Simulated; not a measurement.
# The energy per atom of LiLaO2 (P2_1/c)

A reference phase for chemical potentials: LiLaO2 (P2_1/c).

Calculated with an electronic-structure code; plane-wave PAW DFT, PBEsol; relaxation of a reference phase for chemical potentials; PAW set soft_1.

**1. The structure**

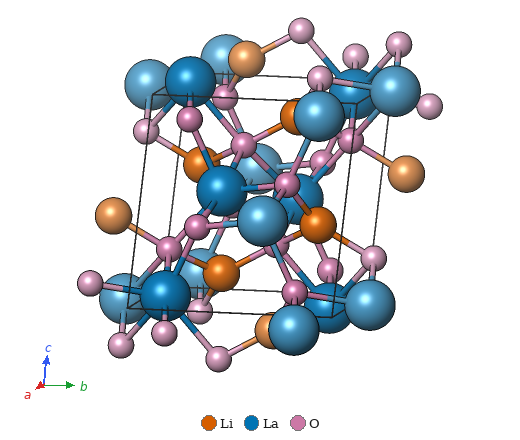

The cell as given, slightly off an axis (lithium orange, lanthanum blue, oxygen pink). Some periodic images of atoms are drawn too.

**2. Reference phase**

Lattice and positions are set free, within the symmetry that the program keeps.

pbesol/input.yaml reads:

```yaml
crystal:
  lattice:
    - [6.7051949, 0.0, 0.0]
    - [0.0, 6.104158, 0.0]
    - [-3.6598654, 0.0, 5.9827434]
  atoms:
    - { symbol: Li, position: [0.32019798, 0.17138333, 0.60800291] }
    - { symbol: Li, position: [0.67980202, 0.67138333, 0.89199709] }
    - { symbol: Li, position: [0.32019798, 0.32861667, 0.10800291] }
    - { symbol: Li, position: [0.67980202, 0.82861667, 0.39199709] }
    - { symbol: La, position: [0.22024107, 0.8574546, 0.95815612] }
    - { symbol: La, position: [0.22024107, 0.6425454, 0.45815612] }
    - { symbol: La, position: [0.77975893, 0.3574546, 0.54184388] }
    - { symbol: La, position: [0.77975893, 0.1425454, 0.04184388] }
    - { symbol: O, position: [0.0375178, 0.20061853, 0.8959701] }
    - { symbol: O, position: [0.0375178, 0.29938147, 0.3959701] }
    - { symbol: O, position: [0.44573211, 0.90170915, 0.76580269] }
    - { symbol: O, position: [0.55426789, 0.40170915, 0.73419731] }
    - { symbol: O, position: [0.44573211, 0.59829085, 0.26580269] }
    - { symbol: O, position: [0.55426789, 0.09829085, 0.23419731] }
    - { symbol: O, position: [0.9624822, 0.70061853, 0.6040299] }
    - { symbol: O, position: [0.9624822, 0.79938147, 0.1040299] }
basis:
  ecutwfc: 420
  xc_grid: 2
hamiltonian:
  xc: pbesol
  pseudopotentials: { kind: paw, paw: { folder: soft_1 }, xc_functional: pbe }
kpoints:
  mp_grid: { grid: [5, 5, 5] }
scf:
  occupations: { method: fermi_dirac, width: 0.01 }
  max_iter: 150
output:
  forces: true
  stress: true
relax:
  f_tol: 0.01
  max_steps: 60
  cell: {}
checkpoint:
  write: "../pbesol.run"
  compress: false
  write_wavefunctions: false
  write_every: 100000
```

Started as:

```sh
> dft run input.yaml --threads 8 --pin off --max-ram 15073MiB --backend cpu --events-out ev --progress --plain --runs-dir out
```

Numbers of over 12 decimals in the logs are rounded to 6 here.

The log of the run:

```text
[... repeated set-up lines and file paths are left out, and long positions are rounded to six places ...]
Engine: dft, aarch64-unknown-linux-gnu
Pseudopotentials: kind: paw
Pseudopotential: Li, paw, valence charge 3, recommended cutoff 420 eV (normal), soft_1/Li.paw
Pseudopotential: La, paw, valence charge 11, recommended cutoff 420 eV (normal), soft_1/La.paw
Pseudopotential: O, paw, valence charge 6, recommended cutoff 420 eV (normal), soft_1/O.paw
Functional definition: PBEsol
  exchange = pbesol_x
  correlation = pbesol_c
Crystal: 16 atoms, lattice volume = 244.871 Å³
Basis set: ecut = 420 eV, 4777 PW (Γ), exchange–correlation on 90×90×96 points (8 copies of the dense FFT grid, shifted against one another)
Bands: 68, of which v1, the nominal top of the filled ones, is band 52 counted from 1 (51 counted from 0)
Symmetry: 4 space group operations
Space group: P21/c (ITA 14), of the structure as read, at distance tolerance 6.3e-5 Å
k-points: 39 of 125
Non-local potential: Li, projectors of the file, l = 0: 3, l = 1: 2, l = 2: 1
Non-local potential: La, projectors of the file, l = 0: 3, l = 1: 2, l = 2: 2, l = 3: 3
Non-local potential: O, projectors of the file, l = 0: 2, l = 1: 2, l = 2: 1
PAW form: soft (Blöchl's): semilocal exchange-correlation on the pseudo side does not see the compensation charge
PAW frozen core: La, regenerated for the run's functional, and the local potential with it (the file was generated under x = pbe(κ = 0.804, μ = 0.219515), c = pbe(β = 0.066725))
PAW frozen core: O, regenerated for the run's functional, and the local potential with it (the file was generated under x = pbe(κ = 0.804, μ = 0.219515), c = pbe(β = 0.066725))
PAW one-centre angular grid: Li, 110 points (default); XC on 64 Gauss nodes
PAW one-centre angular grid: La, 590 points (default); XC on 64 Gauss nodes
PAW one-centre angular grid: O, 110 points (default); XC on 64 Gauss nodes
Initial density: superposition of atomic densities (chi_scale 0.1, normalization cell, long waves kept (reshape's long-wave potential 0.00 eV rms))
Initial wavefunctions: pseudopotential atomic-orbital guess
Functional: x = pbesol(κ = 0.804, μ = 0.123457), c = pbesol(β = 0.046)
SCF iter   1: F=—  HF=-29971.994163 eV  |F-HF|=—  |Δ(HF+E_count)|=         —  Δρ=5.56e-2  dr2=9.94e0  ethr=3.10e-3  ⟨swp⟩=5.1  Hψ=10587  notcnv=0
preconditioner: auto → Resta (q_TF=auto, 2.365 Å⁻¹)  ε∞=5.2  [insulator: Δε(μ)=3.239 eV  Ē_g=10.890 eV  σ=0.010 eV  W_gap=1.00  n_scr=66 (ndim 8)  ℏωp=22.3 eV  f_vac=0.000  D(μ)=0.00/eV (n_scr^D=0)  ε∞_Penn≈5.2]
SCF iter   2: F=—  HF=-29970.286443 eV  |F-HF|=—  |Δ(HF+E_count)|=    1.71e0  Δρ=2.79e-2  dr2=3.45e0  ethr=3.10e-3  ⟨swp⟩=8.9  Hψ=7253  notcnv=0  defer=354
SCF iter   3: F=—  HF=-29969.807223 eV  |F-HF|=—  |Δ(HF+E_count)|=   4.79e-1  Δρ=1.80e-2  dr2=1.07e0  ethr=3.10e-3  ⟨swp⟩=5.1  Hψ=4684  notcnv=0  defer=384
SCF iter   4: F=—  HF=-29969.633000 eV  |F-HF|=—  |Δ(HF+E_count)|=   1.74e-1  Δρ=3.56e-3  dr2=6.72e-2  ethr=1.03e-3  ⟨swp⟩=7.7  Hψ=4586  notcnv=0  defer=402
SCF iter   5: F=—  HF=-29969.652319 eV  |F-HF|=—  |Δ(HF+E_count)|=   1.93e-2  Δρ=1.66e-3  dr2=6.85e-3  ethr=6.46e-5  ⟨swp⟩=5.7  Hψ=4742  notcnv=0  defer=407
SCF iter   6: F=—  HF=-29969.660446 eV  |F-HF|=—  |Δ(HF+E_count)|=   8.13e-3  Δρ=1.92e-3  dr2=7.67e-3  ethr=6.59e-6  ⟨swp⟩=5.4  Hψ=4881  notcnv=0  defer=392
SCF iter   7: F=—  HF=-29969.659350 eV  |F-HF|=—  |Δ(HF+E_count)|=   1.10e-3  Δρ=2.21e-4  dr2=1.31e-4  ethr=6.59e-6  ⟨swp⟩=4.2  Hψ=3856  notcnv=0  defer=391
SCF iter   8: F=—  HF=-29969.659573 eV  |F-HF|=—  |Δ(HF+E_count)|=   2.24e-4  Δρ=4.41e-5  dr2=8.15e-6  ethr=1.26e-7  ⟨swp⟩=2.1  Hψ=4144  notcnv=0  defer=388
SCF iter   9: F=—  HF=-29969.659457 eV  |F-HF|=—  |Δ(HF+E_count)|=   1.17e-4  Δρ=1.64e-5  dr2=1.18e-6  ethr=7.83e-9  ⟨swp⟩=2.1  Hψ=4291  notcnv=0  defer=388
SCF iter  10: F=-29969.659458 eV  HF=-29969.659458 eV  |F-HF|=1.30e-9  |Δ(HF+E_count)|=   8.68e-7  Δρ=5.08e-6  dr2=9.79e-8  ethr=9.62e-11  ⟨swp⟩=3.0  Hψ=10525  notcnv=0
SCF 1 converged in 10 iterations: F = -29969.659458 eV  dr2 = 9.79e-8
  greatest PAW one-centre occupation: 1.000 electrons in one spin orbital (limit 2), on the Li atom at site 3 (counted from 0), in its partial waves of l = 0
relax step   1: F+E_penalty+E_count = -29969.65945772 eV  Δ(F+E_penalty+E_count) = +0.000e0 eV  max|allowed force component| = 1.110e-1 eV/Å  Δτ_max = 0.0000 Å  P = -1.759 GPa  Ω = 244.871 Å³  (10 SCF iters, dr2 threshold 1.00e-7 eV, accepted)
[... the SCF cycles and remarks between the steps are left out from here to the last step ...]
relax step   2: F+E_penalty+E_count = -29969.65171490 eV  Δ(F+E_penalty+E_count) = +7.743e-3 eV  max|allowed force component| = 1.616e-1 eV/Å  Δτ_max = 0.0418 Å  P = +2.433 GPa  Ω = 237.090 Å³  energy of the carried Pulay correction = +1.248e-2 eV  (7 SCF iters, dr2 threshold 1.60e-6 eV, rejected (line search))
relax step   3: F+E_penalty+E_count = -29969.69220555 eV  Δ(F+E_penalty+E_count) = -3.275e-2 eV  max|allowed force component| = 2.269e-2 eV/Å  Δτ_max = 0.0166 Å  P = -0.075 GPa  Ω = 241.682 Å³  energy of the carried Pulay correction = +5.067e-3 eV  (10 SCF iters, accepted)
relax step   4: F+E_penalty+E_count = -29969.69232816 eV  Δ(F+E_penalty+E_count) = -1.226e-4 eV  max|allowed force component| = 1.770e-2 eV/Å  Δτ_max = 0.0049 Å  P = -0.070 GPa  Ω = 241.745 Å³  energy of the carried Pulay correction = +4.967e-3 eV  (5 SCF iters, dr2 threshold 6.30e-8 eV, accepted)
relax step   5: F+E_penalty+E_count = -29969.69278903 eV  Δ(F+E_penalty+E_count) = -4.609e-4 eV  max|allowed force component| = 1.146e-2 eV/Å  Δτ_max = 0.0020 Å  P = -0.003 GPa  Ω = 241.572 Å³  energy of the carried Pulay correction = +5.244e-3 eV  (5 SCF iters, dr2 threshold 7.19e-8 eV, accepted)
relax step   6: F+E_penalty+E_count = -29969.69290293 eV  Δ(F+E_penalty+E_count) = -1.139e-4 eV  max|allowed force component| = 5.842e-3 eV/Å  Δτ_max = 0.0013 Å  P = +0.006 GPa  Ω = 241.550 Å³  energy of the carried Pulay correction = +5.279e-3 eV  (5 SCF iters, dr2 threshold 8.21e-9 eV, accepted)
Initial wavefunctions: pseudopotential atomic-orbital guess (no wavefunctions were taken with the density)
iter 1 solved again at ethr=2.32e-7 eV; its pass at ethr=3.10e-3 eV (dr2=2.41e-4 eV) is discarded
SCF iter   1: F=—  HF=-29969.688317 eV  |F-HF|=—  |Δ(HF+E_count)|=         —  Δρ=7.19e-5  dr2=1.80e-6  ethr=2.32e-7  ⟨swp⟩=7.7  Hψ=22164  notcnv=0
SCF iter   2: F=—  HF=-29969.688199 eV  |F-HF|=—  |Δ(HF+E_count)|=   1.18e-4  Δρ=3.42e-5  dr2=5.99e-7  ethr=1.73e-9  ⟨swp⟩=2.1  Hψ=4333  notcnv=0
SCF iter   3: F=—  HF=-29969.688200 eV  |F-HF|=—  |Δ(HF+E_count)|=   5.94e-7  Δρ=1.58e-5  dr2=9.05e-8  ethr=5.76e-10  ⟨swp⟩=2.0  Hψ=3588  notcnv=0
SCF iter   4: F=—  HF=-29969.688200 eV  |F-HF|=—  |Δ(HF+E_count)|=   1.46e-7  Δρ=6.31e-7  dr2=7.03e-10  ethr=8.70e-11  ⟨swp⟩=2.0  Hψ=4374  notcnv=0
SCF iter   5: F=-29969.688200 eV  HF=-29969.688200 eV  |F-HF|=8.37e-11  |Δ(HF+E_count)|=  4.73e-10  Δρ=1.99e-7  dr2=1.36e-10  ethr=1.00e-12  ⟨swp⟩=4.7  Hψ=8950  notcnv=0
SCF 7 converged in 5 iterations: F = -29969.688200 eV  dr2 = 1.36e-10
relax step   7: F+E_penalty+E_count = -29969.68819990 eV  Δ(F+E_penalty+E_count) = +4.703e-3 eV  max|allowed force component| = 5.791e-3 eV/Å  Δτ_max = 0.0000 Å  P = -0.035 GPa  Ω = 241.550 Å³  stress off target by 4.50e-2 GPa  SCF on the basis re-selected at this cell (its energy is not comparable with the rows above)  (5 SCF iters)
basis re-selected at this cell: Δ(F+E_penalty+E_count) = +4.703e-3 eV, ΔP = -0.040 GPa vs the last step (what re-selecting the basis moved, of the pressure what is left beyond the Pulay correction that the steps carried, after the strain that the cell walked [...]
SCF converged after 5 iterations
Free energy (F): -29969.688200 eV
Harris-Foulkes:  -29969.688200 eV  (|F-HF|=8.37e-11)
Internal energy: -29969.688200 eV  (E = F + TS)
E sigma→0 (E₀):  -29969.688200 eV
Fermi energy:    8.202244 eV
--- Per-component energies (eV) ---
  E_band       = -526.985673
  E_kinetic    = 2169.154505
  E_local      = -5031.159748  (includes V_loc(G=0)·N_el)
  E_nonlocal   = 699.045803
  E_hartree    = 1854.197911
  E_xc         = -1178.218333
  E_vxc        = -1363.132483  (∫ρ·V_xc dr)
  E_paw        = -22661.344360  (= ΣΔE_a)
  E_vpaw       = -709.296407  (= ΣTr[D̂ρ^β])
  E_aug_tail   = 0.007056  (compensation charges beyond the density's cutoff)
  E_ewald      = -5822.329481
  E_core_change = 0.958448  (= ΣΔE_core)
  E_smearing   = -0.000000  (= −TS)
  E_closure    = -0.000000  (closes the sum)
  Σ components = -29969.688200   (vs F -29969.688200, Δ=0.00e0)
--- Forces (eV/Å), atoms counted from 1 ---
  atom   1  Li    -0.00128818     0.00072773     0.00170861
  atom   2  Li     0.00128818     0.00072773    -0.00170861
  atom   3  Li    -0.00128818    -0.00072773     0.00170861
  atom   4  Li     0.00128818    -0.00072773    -0.00170861
  atom   5  La    -0.00007789     0.00285140    -0.00176649
  atom   6  La    -0.00007789    -0.00285140    -0.00176649
  atom   7  La     0.00007789     0.00285140     0.00176649
  atom   8  La     0.00007789    -0.00285140     0.00176649
  atom   9  O      0.00579097    -0.00182428     0.00224372
  atom  10  O      0.00579097     0.00182428     0.00224372
  atom  11  O     -0.00090897     0.00014692     0.00267445
  atom  12  O      0.00090897     0.00014692    -0.00267445
  atom  13  O     -0.00090897    -0.00014692     0.00267445
  atom  14  O      0.00090897    -0.00014692    -0.00267445
  atom  15  O     -0.00579097    -0.00182428    -0.00224372
  atom  16  O     -0.00579097     0.00182428    -0.00224372
  max |Σ_I F_I| component: 6.51e-19 eV/Å
--- Stress (GPa, compression-positive) ---
       -0.044681       0.000000      -0.002962
        0.000000      -0.041639       0.000000
       -0.002989       0.000000      -0.017835
  P = ⅓ Tr σ = -0.0347 GPa (-0.347 kbar)
--- Relaxed structure (6 steps of the walk, 5 accepted, 1 SCFs on fresh bases) ---
  F+E_penalty+E_count = -29969.68819990 eV   max|allowed force component| = 5.791e-3 eV/Å   (the final SCF, on the basis selected at the relaxed cell)
  cell:  # Å, volume = 241.5499 Å³
    - [6.670863, 0, -0.0054455]
    - [0, 6.091900, 0]
    - [-3.645985, 0, 5.946882]
  atoms:
    - { symbol: Li, position: [0.318720, 0.172248, 0.609361] }
    - { symbol: Li, position: [0.681280, 0.672248, 0.890639] }
    - { symbol: Li, position: [0.318720, 0.327752, 0.109361] }
    - { symbol: Li, position: [0.681280, 0.827752, 0.390639] }
    - { symbol: La, position: [0.220951, 0.857493, 0.958709] }
    - { symbol: La, position: [0.220951, 0.642507, 0.458709] }
    - { symbol: La, position: [0.779049, 0.357493, 0.541291] }
    - { symbol: La, position: [0.779049, 0.142507, 0.041291] }
    - { symbol: O, position: [0.035470, 0.198161, 0.894756] }
    - { symbol: O, position: [0.035470, 0.301839, 0.394756] }
    - { symbol: O, position: [0.445259, 0.901292, 0.766952] }
    - { symbol: O, position: [0.554741, 0.401292, 0.733048] }
    - { symbol: O, position: [0.445259, 0.598708, 0.266952] }
    - { symbol: O, position: [0.554741, 0.098708, 0.233048] }
    - { symbol: O, position: [0.964530, 0.698161, 0.605244] }
    - { symbol: O, position: [0.964530, 0.801839, 0.105244] }
```

Elapsed: 42 s, on 8 threads of Arm Neoverse V2, shared host; peak memory 1.4 GiB.

Relaxation path:

```tsv
step	energy less that of the first step (eV)	largest force component (eV/Å)	pressure (GPa)	volume (Å³)
1	0.0000	0.1110	-1.76	244.87
2	0.0077	0.1616	2.43	237.09
3	-0.0327	0.0227	-0.07	241.68
4	-0.0329	0.0177	-0.07	241.75
5	-0.0333	0.0115	0.00	241.57
6	-0.0334	0.0058	0.01	241.55
7*	-0.0287	0.0058	-0.03	241.55
```

Relaxation steps marked * repeat the geometry before them on a plane-wave basis chosen anew for their cell, so energy and pressure can jump there. Relaxation step 2 was tried and not accepted.

Forces are held to the 4 operations that the run works with; a distortion that breaks them can't arise in this run.

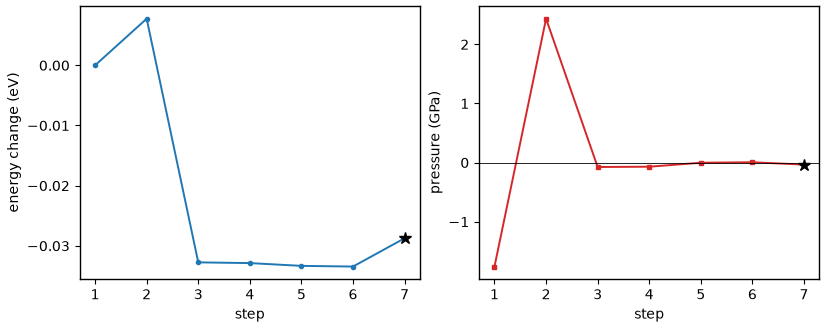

Energy and pressure along the relaxation. Stars mark steps on a basis chosen anew.

```tsv
cell as run	before	after	change
a (Å)	6.705	6.671	-0.5 %
b (Å)	6.104	6.092	-0.2 %
c (Å)	7.013	6.976	-0.5 %
β (°)	121.46	121.56	+0.1 %
volume (Å³/atom)	15.30	15.10	-1.4 %
```

The atoms that moved most (Å, as changes of fractional coordinates times the final cell):

```tsv
atom	dx	dy	dz	length
O15	0.009	-0.015	0.007	0.019
O16	0.009	0.015	0.007	0.019
O9	-0.009	-0.015	-0.007	0.019
O10	-0.009	0.015	-0.007	0.019
Li3	-0.015	-0.005	0.008	0.018
Li2	0.015	0.005	-0.008	0.018
Li1	-0.015	0.005	0.008	0.018
Li4	0.015	-0.005	-0.008	0.018
```

The relaxed structure:

```xyz
16
Lattice="6.6709 0.0000 -0.0054 0.0000 6.0919 0.0000 -3.6460 0.0000 5.9469" Properties=species:S:1:pos:R:3 pbc="T T T"
Li   -0.0956    1.0493    3.6221
Li    1.2975    4.0953    5.2928
Li    1.7274    1.9966    0.6486
Li    3.1205    5.0426    2.3194
La   -2.0215    5.2238    5.7001
La   -0.1985    3.9141    2.7267
La    3.2234    2.1778    3.2147
La    5.0464    0.8681    0.2413
O    -3.0257    1.2072    5.3208
O    -1.2027    1.8388    2.3474
O     0.1740    5.4906    4.5586
O     1.0279    2.4446    4.3563
O     1.9970    3.6473    1.5851
O     2.8509    0.6013    1.3829
O     4.2275    4.2531    3.5941
O     6.0505    4.8847    0.6206
```

Numbers from this step:

```
energy per atom on the program's zero : -1873.1055 eV
```

The relaxation ends with a largest force component of 0.0058 eV/Å and a pressure of -0.03 GPa.

**3. Summary of results**

```
formation energy from Li (bcc), La (dhcp) and O (O2 molecule) : -2.843 eV/atom
volume per atom, start and end                                : 15.30 and 15.10 Å³
cell vectors at the end, lengths                              : 6.671, 6.092, 6.976 Å
```

In words: The cell shrank by 1.4 % in volume. First to last step the energy falls by 0.029 eV, across changes of basis; the largest move, 0.019 Å, is that of O15 and 3 other atoms alike. The energy per atom is on the program's own zero and has a meaning only in differences between runs alike.

[Logs are printed without paths, hosts, clocks, repeated set-up lines and the standing remarks that a program may print on its own settings, such as how far it seeks lower states.]

[Elemental Th, Pa, Ac and Ra were run at their measured lattice, without relaxation.]

[Hosts, paths, dates, database ids (printed as entryN), source tags and the programs' standing remarks are cut or masked in the printed files.]
